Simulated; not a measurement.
## Single-point calculation of C5H16Si2

- system: C5H16Si2 (SiHMe2(SiMe3))
- method: RHF, mp2/aug-cc-pVDZ

The geometry comes from this level: r2SCAN-D4/def2-SVP.

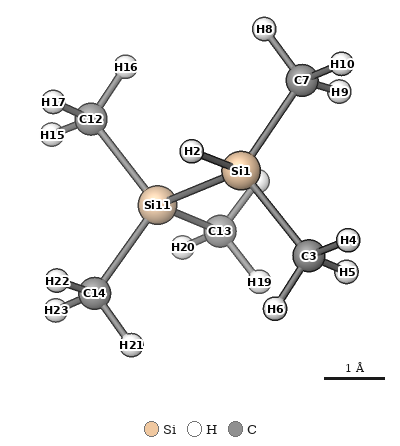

**Figure 1.** The structure (ball-and-stick view, seen at a tilt; atoms are numbered from 1 in the order of the input).

## Input
```yaml
crystal:
  periodic: [false, false, false]
  atoms:
    - {symbol: Si, position_ang: [0.605776, 1.118158, 0.716703]}
    - {symbol: H, position_ang: [0.509203, 1.218972, 2.215199]}
    - {symbol: C, position_ang: [2.437513, 1.057278, 0.242246]}
    - {symbol: H, position_ang: [2.966861, 1.963834, 0.579631]}
    - {symbol: H, position_ang: [2.557984, 0.985532, -0.851651]}
    - {symbol: H, position_ang: [2.941762, 0.187170, 0.693217]}
    - {symbol: C, position_ang: [-0.196121, 2.660447, -0.033299]}
    - {symbol: H, position_ang: [-1.255200, 2.745909, 0.259581]}
    - {symbol: H, position_ang: [-0.153633, 2.630061, -1.134853]}
    - {symbol: H, position_ang: [0.318404, 3.577934, 0.297382]}
    - {symbol: Si, position_ang: [-0.503768, -0.828646, -0.005321]}
    - {symbol: C, position_ang: [-2.336163, -0.746382, 0.455144]}
    - {symbol: C, position_ang: [-0.347734, -0.966243, -1.887019]}
    - {symbol: C, position_ang: [0.272854, -2.358865, 0.789418]}
    - {symbol: H, position_ang: [-2.867027, -1.652101, 0.114684]}
    - {symbol: H, position_ang: [-2.829837, 0.123469, -0.008865]}
    - {symbol: H, position_ang: [-2.474198, -0.666944, 1.545954]}
    - {symbol: H, position_ang: [-0.795352, -0.096067, -2.395255]}
    - {symbol: H, position_ang: [0.707006, -1.032061, -2.201766]}
    - {symbol: H, position_ang: [-0.862761, -1.869424, -2.257470]}
    - {symbol: H, position_ang: [1.340469, -2.450842, 0.529840]}
    - {symbol: H, position_ang: [0.197765, -2.323263, 1.888667]}
    - {symbol: H, position_ang: [-0.233810, -3.277927, 0.447822]}
basis:
  gaussian: {orbitals: aug-cc-pVDZ}
hamiltonian: {xc: {name: HF}}
correlation: {method: mp2}
scf: {lower_state_search: light}
```

Launched with:
```bash
dft run in.yaml --threads 4 --pin off --events-out ev --progress --plain --max-ram 8704MiB
```

## What the program printed
```
Functional definition: HF
  name "HF"
  cite "Fock, Z. Phys. 61, 126 (1930) doi:10.1007/BF01340294"
  parent pbe
  exchange = exact_x
  correlation = 0
3088 factors; integrals over basis functions are off by at most 1.2e-3 eV
mean field evaluation 1: about -21123.9724 eV, gradient 5.3e1 eV
mean field evaluation 2: about -21123.9991 eV, gradient 5.3e1 eV
mean field evaluation 4: about -21131.8444 eV, gradient 4.2e0 eV
mean field evaluation 8: about -21131.9319 eV, gradient 1.7e-1 eV
mean field -21131.93205648 eV, -776.5841793376 hartree, gradient 1.8e-6 eV, S^2 0.000000; 0 other end points of the search recorded, 0 dependent functions left out
15 core orbitals not correlated: weight in the atoms' cores, before any rotation towards them, 1.000 or more for the frozen orbitals, at most 0.000 for the correlated occupied ones
reference -21131.93205648 eV, -776.5841793376 hartree; 22, 22 occupied and 276, 276 virtual orbitals, 3088 factors
second order -26.76133273 eV of doubles, -0.00000000 eV of singles
Total energy: -21158.69338921 eV, -777.5676401759 hartree
```

## Summary

- outcome: converged
- total energy: −21158.6934 eV
- mean-field energy: −21131.9321 eV
- SCF solution under orbital rotations: stable
- hardware: 4 threads of Arm Neoverse V2, 23 GiB of memory available, shared host
- wall time: 13 s (CPU time 47 s)
- peak memory: 1.8 GiB
